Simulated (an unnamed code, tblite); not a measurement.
# C19H16F2O3S2: removing and adding an electron, part 3 of 3

What does removing or adding an electron cost or gain for C19H16F2O3S2? Each charged state is run at several levels.

unnamed code, Gaussian basis; as each input shows.

**11. Charge -1 doublet, PBE0-D4/def2-TZVP**

The input, in.yaml:

```yaml
crystal:
  periodic: [false, false, false]
  atoms:
    - {symbol: C, position_ang: [-1.045942, -0.801668, 0.623390]}
    - {symbol: S, position_ang: [-0.696153, 0.957770, 0.122923]}
    - {symbol: C, position_ang: [-2.186360, 1.822732, 0.226268]}
    - {symbol: C, position_ang: [-3.097636, 1.700395, 1.339244]}
    - {symbol: C, position_ang: [-4.302411, 2.404215, 1.318937]}
    - {symbol: C, position_ang: [-4.663653, 3.228934, 0.231678]}
    - {symbol: C, position_ang: [-3.763439, 3.339939, -0.873073]}
    - {symbol: C, position_ang: [-2.556748, 2.655392, -0.881147]}
    - {symbol: C, position_ang: [0.258052, 1.435291, 1.656504]}
    - {symbol: C, position_ang: [-0.002166, 2.702955, 2.198050]}
    - {symbol: C, position_ang: [0.811764, 3.192690, 3.229815]}
    - {symbol: C, position_ang: [1.908875, 2.434070, 3.682868]}
    - {symbol: C, position_ang: [2.171126, 1.180886, 3.109994]}
    - {symbol: C, position_ang: [1.345015, 0.659906, 2.098539]}
    - {symbol: H, position_ang: [-1.532645, -0.813457, 1.615637]}
    - {symbol: H, position_ang: [-0.083710, -1.356747, 0.615777]}
    - {symbol: H, position_ang: [-1.717454, -1.189400, -0.163457]}
    - {symbol: H, position_ang: [-2.828955, 1.076698, 2.204479]}
    - {symbol: H, position_ang: [-4.986782, 2.308890, 2.179042]}
    - {symbol: H, position_ang: [-5.621575, 3.769695, 0.230772]}
    - {symbol: H, position_ang: [-4.025269, 3.977079, -1.733312]}
    - {symbol: H, position_ang: [-1.867019, 2.743497, -1.735659]}
    - {symbol: H, position_ang: [-0.844536, 3.294345, 1.805308]}
    - {symbol: H, position_ang: [0.589882, 4.173151, 3.680711]}
    - {symbol: H, position_ang: [2.561763, 2.826910, 4.478237]}
    - {symbol: H, position_ang: [3.033795, 0.585673, 3.449473]}
    - {symbol: H, position_ang: [1.557037, -0.334659, 1.673892]}
    - {symbol: O, position_ang: [1.816948, -2.238086, 0.621249]}
    - {symbol: S, position_ang: [2.458176, -1.572254, -0.576259]}
    - {symbol: O, position_ang: [3.943189, -1.459202, -0.491389]}
    - {symbol: O, position_ang: [1.732000, -0.341282, -1.025454]}
    - {symbol: C, position_ang: [2.187369, -2.775687, -1.932696]}
    - {symbol: C, position_ang: [3.296475, -3.369469, -2.551565]}
    - {symbol: C, position_ang: [3.149958, -4.287927, -3.602734]}
    - {symbol: C, position_ang: [1.857305, -4.603441, -4.033249]}
    - {symbol: F, position_ang: [1.687925, -5.485899, -5.045898]}
    - {symbol: C, position_ang: [0.723164, -4.030656, -3.445884]}
    - {symbol: C, position_ang: [0.908523, -3.117726, -2.399835]}
    - {symbol: F, position_ang: [-0.189825, -2.577864, -1.844881]}
    - {symbol: H, position_ang: [4.285340, -3.072968, -2.169221]}
    - {symbol: H, position_ang: [4.015324, -4.757413, -4.092127]}
    - {symbol: H, position_ang: [-0.286733, -4.285277, -3.794915]}
basis:
  gaussian: {orbitals: def2-TZVP, fitting: {mean_field: def2-universal-jkfit}, initial_orbitals: start.molden}
total_charge: -1
magnetization: {spin_polarized: true, initial_magnetization: 1}
hamiltonian: {xc: pbe0, dispersion: d4}
scf: {omitted_lower_state_checks: [starts]}
output: {orbitals: {seedname: orbitals}}
```

Command:

```
> dft run in.yaml --threads 2 --pin off --events-out ev --progress --plain --max-ram 32768MiB --backend cuda --devices 0, --max-vram 18GiB
```

What it wrote, shortened:

```text
Functional definition: PBE0
  name "PBE0"
  cite "Adamo & Barone, J. Chem. Phys. 110, 6158 (1999) doi:10.1063/1.478522"
  cite "Perdew, Burke & Ernzerhof, Phys. Rev. Lett. 77, 3865 (1996) doi:10.1103/PhysRevLett.77.3865"
  parent pbe
[...]
2354 factors; integrals over basis functions are off by at most 1.6e0 eV
[...]
mean field -53178.39889013 eV, -1954.2701135990 hartree, gradient 1.6e-5 eV, S^2 0.766252; 0 other end points of the search recorded, 0 dependent functions left out
reference -53178.39895634 eV, -1954.2701160321 hartree; 103, 102 occupied and 811, 812 virtual orbitals, 2354 factors
Total energy: -53179.94408833 eV, -1954.3268985854 hartree
Checks for a lower state left out: starts
```

Wall time 12 s (1 × H100 (card shared with other runs) with 2 threads of AMD EPYC 7R13, shared host).

HOMO -0.13 eV, LUMO 1.84 eV (over both spins); ⟨S²⟩ 0.766 (pure: 0.75).

**12. Charge -1 doublet, PBE-D4/def2-TZVP**

Changes to in.yaml since step 11:

```diff
@@ -49,3 +49,3 @@
 magnetization: {spin_polarized: true, initial_magnetization: 1}
-hamiltonian: {xc: pbe0, dispersion: d4}
+hamiltonian: {xc: pbe, dispersion: d4}
 scf: {omitted_lower_state_checks: [starts]}
```

The command is unchanged.

What it wrote, shortened:

```text
Functional definition: PBE
  name "PBE"
  cite "Perdew, Burke & Ernzerhof, Phys. Rev. Lett. 77, 3865 (1996) doi:10.1103/PhysRevLett.77.3865"
  parent pbe
[...]
2354 factors; integrals over basis functions are off by at most 1.6e0 eV
[...]
mean field -53175.82491801 eV, -1954.1755218682 hartree, gradient 1.4e-5 eV, S^2 0.754091; 0 other end points of the search recorded, 0 dependent functions left out
reference -53175.82500938 eV, -1954.1755252258 hartree; 103, 102 occupied and 811, 812 virtual orbitals, 2354 factors
Total energy: -53177.60545462 eV, -1954.2409553818 hartree
Checks for a lower state left out: starts
```

Wall time 14 s (1 × H100 (card shared with other runs) with 2 threads of AMD EPYC 7R13, shared host).

From the report: HOMO 0.48 eV, LUMO 0.94 eV (over both spins); ⟨S²⟩ 0.754 (pure: 0.75). Doubts: highest occupied level lies above zero.

**13. Adiabatic electron affinity**

Starting state less charged state (positive: the electron is bound), singlet to doublet; the starting state's energies are those of its earlier runs.

| level | adiabatic electron affinity (eV) | time |
| --- | --- | --- |
| PBE-D4/def2-TZVP | +1.25 | 20 s |
| PBE0-D4/def2-TZVP | +1.11 | 19 s |

Times add the two runs; a level without a time comes out of a correlated run.

**14. Charge +1 doublet at the fixed geometry, PBE0-D4/def2-TZVP**

The input, in.yaml:

```yaml
crystal:
  periodic: [false, false, false]
  atoms:
    - {symbol: C, position_ang: [-1.300001, -0.856554, 0.407177]}
    - {symbol: S, position_ang: [-0.692345, 0.789682, -0.046787]}
    - {symbol: C, position_ang: [-2.208159, 1.753289, 0.282806]}
    - {symbol: C, position_ang: [-2.780005, 1.873229, 1.561282]}
    - {symbol: C, position_ang: [-3.961149, 2.611064, 1.711309]}
    - {symbol: C, position_ang: [-4.561936, 3.221962, 0.595758]}
    - {symbol: C, position_ang: [-3.980498, 3.099744, -0.674538]}
    - {symbol: C, position_ang: [-2.794783, 2.363508, -0.836239]}
    - {symbol: C, position_ang: [0.309542, 1.334975, 1.357928]}
    - {symbol: C, position_ang: [0.425554, 2.722903, 1.543713]}
    - {symbol: C, position_ang: [1.235507, 3.200456, 2.582923]}
    - {symbol: C, position_ang: [1.920488, 2.299065, 3.413329]}
    - {symbol: C, position_ang: [1.802589, 0.918239, 3.196963]}
    - {symbol: C, position_ang: [1.000831, 0.416985, 2.159455]}
    - {symbol: H, position_ang: [-1.878329, -0.788113, 1.345903]}
    - {symbol: H, position_ang: [-0.416004, -1.538107, 0.487257]}
    - {symbol: H, position_ang: [-1.939310, -1.163715, -0.440631]}
    - {symbol: H, position_ang: [-2.296468, 1.409349, 2.434332]}
    - {symbol: H, position_ang: [-4.415980, 2.713201, 2.708095]}
    - {symbol: H, position_ang: [-5.489082, 3.801085, 0.721911]}
    - {symbol: H, position_ang: [-4.447102, 3.581064, -1.546957]}
    - {symbol: H, position_ang: [-2.323758, 2.265382, -1.826540]}
    - {symbol: H, position_ang: [-0.114836, 3.427355, 0.894334]}
    - {symbol: H, position_ang: [1.333270, 4.285346, 2.737785]}
    - {symbol: H, position_ang: [2.558876, 2.677231, 4.225940]}
    - {symbol: H, position_ang: [2.357162, 0.207127, 3.826979]}
    - {symbol: H, position_ang: [0.970498, -0.666976, 1.958077]}
    - {symbol: O, position_ang: [1.267682, -2.357574, 0.686109]}
    - {symbol: S, position_ang: [2.094966, -1.603877, -0.337041]}
    - {symbol: O, position_ang: [3.515220, -1.402249, 0.035096]}
    - {symbol: O, position_ang: [1.376526, -0.354325, -0.817271]}
    - {symbol: C, position_ang: [2.109437, -2.680532, -1.794952]}
    - {symbol: C, position_ang: [3.331528, -3.175224, -2.272301]}
    - {symbol: C, position_ang: [3.384793, -4.011552, -3.396303]}
    - {symbol: C, position_ang: [2.186106, -4.342875, -4.039610]}
    - {symbol: F, position_ang: [2.213749, -5.144342, -5.120567]}
    - {symbol: C, position_ang: [0.947135, -3.863811, -3.593134]}
    - {symbol: C, position_ang: [0.929557, -3.031410, -2.470127]}
    - {symbol: F, position_ang: [-0.263143, -2.571661, -2.042027]}
    - {symbol: H, position_ang: [4.240798, -2.878278, -1.728498]}
    - {symbol: H, position_ang: [4.334800, -4.407739, -3.781090]}
    - {symbol: H, position_ang: [0.016267, -4.133295, -4.109817]}
basis:
  gaussian: {orbitals: def2-TZVP, fitting: {mean_field: def2-universal-jkfit}}
total_charge: 1
magnetization: {spin_polarized: true, initial_magnetization: 1}
hamiltonian: {xc: pbe0, dispersion: d4}
scf: {omitted_lower_state_checks: [starts]}
output: {orbitals: {seedname: orbitals}}
```

Same command.

What it wrote, shortened:

```text
Functional definition: PBE0
  name "PBE0"
  cite "Adamo & Barone, J. Chem. Phys. 110, 6158 (1999) doi:10.1063/1.478522"
  cite "Perdew, Burke & Ernzerhof, Phys. Rev. Lett. 77, 3865 (1996) doi:10.1103/PhysRevLett.77.3865"
  parent pbe
[...]
2354 factors; integrals over basis functions are off by at most 1.6e0 eV
[...]
mean field -53169.07848825 eV, -1953.9275951474 hartree, gradient 1.1e-5 eV, S^2 0.758943; 0 other end points of the search recorded, 0 dependent functions left out
reference -53169.07855005 eV, -1953.9275974184 hartree; 102, 101 occupied and 812, 813 virtual orbitals, 2354 factors
Total energy: -53170.60503733 eV, -1953.9836947912 hartree
Checks for a lower state left out: starts
```

It took 25 s on 1 × H100 (card shared with other runs) with 2 threads of AMD EPYC 7R13, shared host; peak host memory 1.6 GiB.

From the report: HOMO -10.36 eV, LUMO -9.53 eV (over both spins); ⟨S²⟩ 0.759 (pure: 0.75).

**15. Charge +1 doublet at the fixed geometry, PBE-D4/def2-TZVP**

Changes to in.yaml since step 14:

```diff
@@ -46,6 +46,6 @@
 basis:
-  gaussian: {orbitals: def2-TZVP, fitting: {mean_field: def2-universal-jkfit}}
+  gaussian: {orbitals: def2-TZVP, fitting: {mean_field: def2-universal-jkfit}, initial_orbitals: start.molden}
 total_charge: 1
 magnetization: {spin_polarized: true, initial_magnetization: 1}
-hamiltonian: {xc: pbe0, dispersion: d4}
+hamiltonian: {xc: pbe, dispersion: d4}
 scf: {omitted_lower_state_checks: [starts]}
```

The command is unchanged.

What it wrote, shortened:

```text
Functional definition: PBE
  name "PBE"
  cite "Perdew, Burke & Ernzerhof, Phys. Rev. Lett. 77, 3865 (1996) doi:10.1103/PhysRevLett.77.3865"
  parent pbe
[...]
2354 factors; integrals over basis functions are off by at most 1.6e0 eV
[...]
mean field -53166.97695968 eV, -1953.8503653968 hartree, gradient 4.1e-6 eV, S^2 0.752209; 0 other end points of the search recorded, 0 dependent functions left out
reference -53166.97704148 eV, -1953.8503684030 hartree; 102, 101 occupied and 812, 813 virtual orbitals, 2354 factors
Total energy: -53168.73405067 eV, -1953.9149372998 hartree
Checks for a lower state left out: starts
```

It took 15 s on 1 × H100 (card shared with other runs) with 2 threads of AMD EPYC 7R13, shared host; peak host memory 1.6 GiB.

HOMO -9.60 eV, LUMO -9.53 eV (over both spins); ⟨S²⟩ 0.752 (pure: 0.75).

**16. Charge +1 doublet at the fixed geometry, r2SCAN0-D4/def2-TZVP**

Changes to in.yaml since step 15:

```diff
@@ -49,3 +49,3 @@
 magnetization: {spin_polarized: true, initial_magnetization: 1}
-hamiltonian: {xc: pbe, dispersion: d4}
+hamiltonian: {xc: {name: r2SCAN0}, dispersion: d4}
 scf: {omitted_lower_state_checks: [starts]}
```

The command is unchanged.

What it wrote, shortened:

```text
Functional definition: r2SCAN0
  name "r2SCAN0"
  cite "Bursch, Neugebauer, Ehlert & Grimme, J. Chem. Phys. 156, 134105 (2022) doi:10.1063/5.0086040"
  cite "Furness, Kaplan, Ning, Perdew & Sun, J. Phys. Chem. Lett. 11, 8208 (2020) doi:10.1021/acs.jpclett.0c02405"
  cite "Furness, Kaplan, Ning, Perdew & Sun, J. Phys. Chem. Lett. 11, 9248 (2020) doi:10.1021/acs.jpclett.0c03077"
  parent r2scan
[...]
2354 factors; integrals over basis functions are off by at most 1.6e0 eV
[...]
mean field -53189.67307039 eV, -1954.6844320815 hartree, gradient 6.3e-6 eV, S^2 0.765339; 0 other end points of the search recorded, 0 dependent functions left out
reference -53189.67309271 eV, -1954.6844329017 hartree; 102, 101 occupied and 812, 813 virtual orbitals, 2354 factors
Total energy: -53190.27699425 eV, -1954.7066258740 hartree
Checks for a lower state left out: starts
```

It took 21 s on 1 × H100 (card shared with other runs) with 2 threads of AMD EPYC 7R13, shared host; peak host memory 1.8 GiB.

From the report: HOMO -10.40 eV, LUMO -9.60 eV (over both spins); ⟨S²⟩ 0.765 (pure: 0.75).

**17. Charge +1 doublet at the fixed geometry, LC-ωPBE(0.10)/def2-SVP**

Changes to in.yaml since step 16:

```diff
@@ -46,6 +46,6 @@
 basis:
-  gaussian: {orbitals: def2-TZVP, fitting: {mean_field: def2-universal-jkfit}, initial_orbitals: start.molden}
+  gaussian: {orbitals: def2-SVP, fitting: {mean_field: def2-universal-jkfit}, initial_orbitals: start.molden}
 total_charge: 1
 magnetization: {spin_polarized: true, initial_magnetization: 1}
-hamiltonian: {xc: {name: r2SCAN0}, dispersion: d4}
+hamiltonian: {xc: {name: LC-wPBE, parameters: {omega: 0.1/bohr}}}
 scf: {omitted_lower_state_checks: [starts]}
```

Same command.

What it wrote, shortened:

```text
Functional definition: LC-wPBE
  name "LC-wPBE"
  cite "Vydrov & Scuseria, J. Chem. Phys. 125, 234109 (2006) doi:10.1063/1.2409292"
  cite "Heyd & Scuseria, J. Chem. Phys. 120, 7274 (2004) doi:10.1063/1.1668634"
  cite "Ernzerhof & Perdew, J. Chem. Phys. 109, 3313 (1998) doi:10.1063/1.476928"
  cite "Perdew, Burke & Ernzerhof, Phys. Rev. Lett. 77, 3865 (1996) doi:10.1103/PhysRevLett.77.3865"
  parent pbe
[...]
  with omega = 0.1/bohr from the input
[...]
2354 factors; integrals over basis functions are off by at most 2.2e-1 eV
2354 factors; integrals over basis functions are off by at most 1.8e-7 eV
[...]
mean field -53130.21906695 eV, -1952.4995377545 hartree, gradient 1.1e-5 eV, S^2 0.752827; 0 other end points of the search recorded, 0 dependent functions left out
reference -53130.21906720 eV, -1952.4995377636 hartree; 102, 101 occupied and 350, 351 virtual orbitals, 2354 factors
Total energy: -53130.21906720 eV, -1952.4995377636 hartree
Checks for a lower state left out: starts
```

It took 13 s on 1 × H100 (card shared with other runs) with 2 threads of AMD EPYC 7R13, shared host.

Report: HOMO -10.89 eV, LUMO -8.49 eV (over both spins); ⟨S²⟩ 0.753 (pure: 0.75).

**18. Charge +1 doublet at the fixed geometry, LC-ωPBE(0.15)/def2-SVP**

Changes to in.yaml since step 17:

```diff
@@ -49,3 +49,3 @@
 magnetization: {spin_polarized: true, initial_magnetization: 1}
-hamiltonian: {xc: {name: LC-wPBE, parameters: {omega: 0.1/bohr}}}
+hamiltonian: {xc: {name: LC-wPBE, parameters: {omega: 0.15/bohr}}}
 scf: {omitted_lower_state_checks: [starts]}
```

The command is unchanged.

What it wrote, shortened:

```text
Functional definition: LC-wPBE
  name "LC-wPBE"
  cite "Vydrov & Scuseria, J. Chem. Phys. 125, 234109 (2006) doi:10.1063/1.2409292"
  cite "Heyd & Scuseria, J. Chem. Phys. 120, 7274 (2004) doi:10.1063/1.1668634"
  cite "Ernzerhof & Perdew, J. Chem. Phys. 109, 3313 (1998) doi:10.1063/1.476928"
  cite "Perdew, Burke & Ernzerhof, Phys. Rev. Lett. 77, 3865 (1996) doi:10.1103/PhysRevLett.77.3865"
  parent pbe
[...]
  with omega = 0.15/bohr from the input
[...]
2354 factors; integrals over basis functions are off by at most 2.2e-1 eV
2354 factors; integrals over basis functions are off by at most 2.2e-7 eV
[...]
mean field -53131.96417431 eV, -1952.5636692669 hartree, gradient 2.0e-5 eV, S^2 0.754173; 0 other end points of the search recorded, 0 dependent functions left out
reference -53131.96417441 eV, -1952.5636692707 hartree; 102, 101 occupied and 350, 351 virtual orbitals, 2354 factors
Total energy: -53131.96417441 eV, -1952.5636692707 hartree
Checks for a lower state left out: starts
```

It took 8.5 s on 1 × H100 (card shared with other runs) with 2 threads of AMD EPYC 7R13, shared host.

Report: HOMO -11.40 eV, LUMO -8.33 eV (over both spins); ⟨S²⟩ 0.754 (pure: 0.75).

**19. Charge +1 doublet at the fixed geometry, LC-ωPBE(0.20)/def2-SVP**

Changes to in.yaml since step 18:

```diff
@@ -49,3 +49,3 @@
 magnetization: {spin_polarized: true, initial_magnetization: 1}
-hamiltonian: {xc: {name: LC-wPBE, parameters: {omega: 0.15/bohr}}}
+hamiltonian: {xc: {name: LC-wPBE, parameters: {omega: 0.2/bohr}}}
 scf: {omitted_lower_state_checks: [starts]}
```

Launched as before.

What it wrote, shortened:

```text
Functional definition: LC-wPBE
  name "LC-wPBE"
  cite "Vydrov & Scuseria, J. Chem. Phys. 125, 234109 (2006) doi:10.1063/1.2409292"
  cite "Heyd & Scuseria, J. Chem. Phys. 120, 7274 (2004) doi:10.1063/1.1668634"
  cite "Ernzerhof & Perdew, J. Chem. Phys. 109, 3313 (1998) doi:10.1063/1.476928"
  cite "Perdew, Burke & Ernzerhof, Phys. Rev. Lett. 77, 3865 (1996) doi:10.1103/PhysRevLett.77.3865"
  parent pbe
[...]
  with omega = 0.2/bohr from the input
[...]
2354 factors; integrals over basis functions are off by at most 2.2e-1 eV
2354 factors; integrals over basis functions are off by at most 2.5e-7 eV
[...]
mean field -53133.84912220 eV, -1952.6329398244 hartree, gradient 1.4e-5 eV, S^2 0.755998; 0 other end points of the search recorded, 0 dependent functions left out
reference -53133.84912226 eV, -1952.6329398265 hartree; 102, 101 occupied and 350, 351 virtual orbitals, 2354 factors
Total energy: -53133.84912226 eV, -1952.6329398265 hartree
Checks for a lower state left out: starts
```

Wall time 11 s (1 × H100 (card shared with other runs) with 2 threads of AMD EPYC 7R13, shared host).

HOMO -11.87 eV, LUMO -8.27 eV (over both spins); ⟨S²⟩ 0.756 (pure: 0.75).

**20. Charge +1 doublet at the fixed geometry, LC-ωPBE(0.30)/def2-SVP**

Changes to in.yaml since step 19:

```diff
@@ -49,3 +49,3 @@
 magnetization: {spin_polarized: true, initial_magnetization: 1}
-hamiltonian: {xc: {name: LC-wPBE, parameters: {omega: 0.2/bohr}}}
+hamiltonian: {xc: {name: LC-wPBE, parameters: {omega: 0.3/bohr}}}
 scf: {omitted_lower_state_checks: [starts]}
```

Launched as before.

What it wrote, shortened:

```text
Functional definition: LC-wPBE
  name "LC-wPBE"
  cite "Vydrov & Scuseria, J. Chem. Phys. 125, 234109 (2006) doi:10.1063/1.2409292"
  cite "Heyd & Scuseria, J. Chem. Phys. 120, 7274 (2004) doi:10.1063/1.1668634"
  cite "Ernzerhof & Perdew, J. Chem. Phys. 109, 3313 (1998) doi:10.1063/1.476928"
  cite "Perdew, Burke & Ernzerhof, Phys. Rev. Lett. 77, 3865 (1996) doi:10.1103/PhysRevLett.77.3865"
  parent pbe
[...]
  with omega = 0.3/bohr from the input
[...]
2354 factors; integrals over basis functions are off by at most 2.2e-1 eV
2354 factors; integrals over basis functions are off by at most 3.3e-7 eV
[...]
mean field -53137.24765266 eV, -1952.7578335153 hartree, gradient 7.5e-6 eV, S^2 0.762796; 0 other end points of the search recorded, 0 dependent functions left out
reference -53137.24765269 eV, -1952.7578335161 hartree; 102, 101 occupied and 350, 351 virtual orbitals, 2354 factors
Total energy: -53137.24765269 eV, -1952.7578335161 hartree
Checks for a lower state left out: starts
```

It took 12 s on 1 × H100 (card shared with other runs) with 2 threads of AMD EPYC 7R13, shared host.

From the report: HOMO -12.59 eV, LUMO -8.26 eV (over both spins); ⟨S²⟩ 0.763 (pure: 0.75).

**21. Vertical ionisation energy**

Charged state less starting state, singlet to doublet; the starting state's energies are those of its earlier runs.

| level | vertical ionisation energy (eV) | time |
| --- | --- | --- |
| PBE-D4/def2-TZVP | +7.62 | 21 s |
| PBE0-D4/def2-TZVP | +8.23 | 33 s |
| r2SCAN0-D4/def2-TZVP | +8.33 | 31 s |

Times add the two runs; a level without a time comes out of a correlated run.

Beside −ε(HOMO) of the starting state:

| level | −ε(HOMO) (eV) | by difference (eV) | mismatch (eV) |
| --- | --- | --- | --- |
| PBE-D4/def2-TZVP | 5.26 | 7.62 | -2.36 |
| PBE0-D4/def2-TZVP | 6.75 | 8.23 | -1.47 |
| r2SCAN0-D4/def2-TZVP | 6.93 | 8.33 | -1.40 |

Tuning ω of LC-ωPBE, so that −ε(HOMO) meets the ionisation energy:

```
ω (1/bohr)  −ε(HOMO) (eV)  by difference (eV)
       0.1           6.32                7.55
      0.15           6.94                7.73
       0.2           7.48                7.93
       0.3           8.40                8.33
```

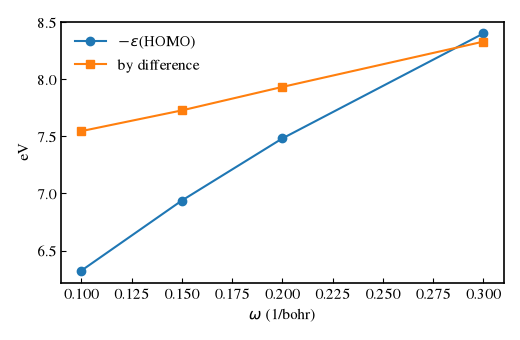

Both estimates against ω; the tuned value is where they cross.

**22. Summary of results**

What follows sums up all 3 parts.

| quantity | value |
| --- | --- |
| vertical electron affinity, functionals in def2-TZVP | 0.54 (PBE0-D4) to 0.73 eV (PBE-D4) |
| adiabatic electron affinity, functionals in def2-TZVP | 1.11 (PBE0-D4) to 1.25 eV (PBE-D4) |
| vertical ionisation energy, functionals in def2-TZVP | 7.62 (PBE-D4) to 8.33 eV (r2SCAN0-D4) |
| tuned ω | 0.29 1/bohr |
| relaxation of the anion side, PBE-D4/def2-TZVP | 0.52 eV |

In words: The vertical electron affinity spans 0.54 to 0.73 eV over the functionals. The anion's highest level lies above zero where self-interaction lifts it, so diffuse functions weigh on these values. −ε(LUMO) misses the level's own difference by +1.28 eV at best (r2SCAN0-D4) and +2.01 eV at worst (PBE-D4). The adiabatic electron affinity spans 1.11 to 1.25 eV over the functionals. The vertical ionisation energy spans 7.62 to 8.33 eV over the functionals. −ε(HOMO) misses the level's own difference by -1.40 eV at best (r2SCAN0-D4) and -2.36 eV at worst (PBE-D4). Relaxing the reduced state gains 0.52 eV at PBE-D4/def2-TZVP.

The anion's highest level is positive in at least one run, so there the basis alone may hold the extra electron.
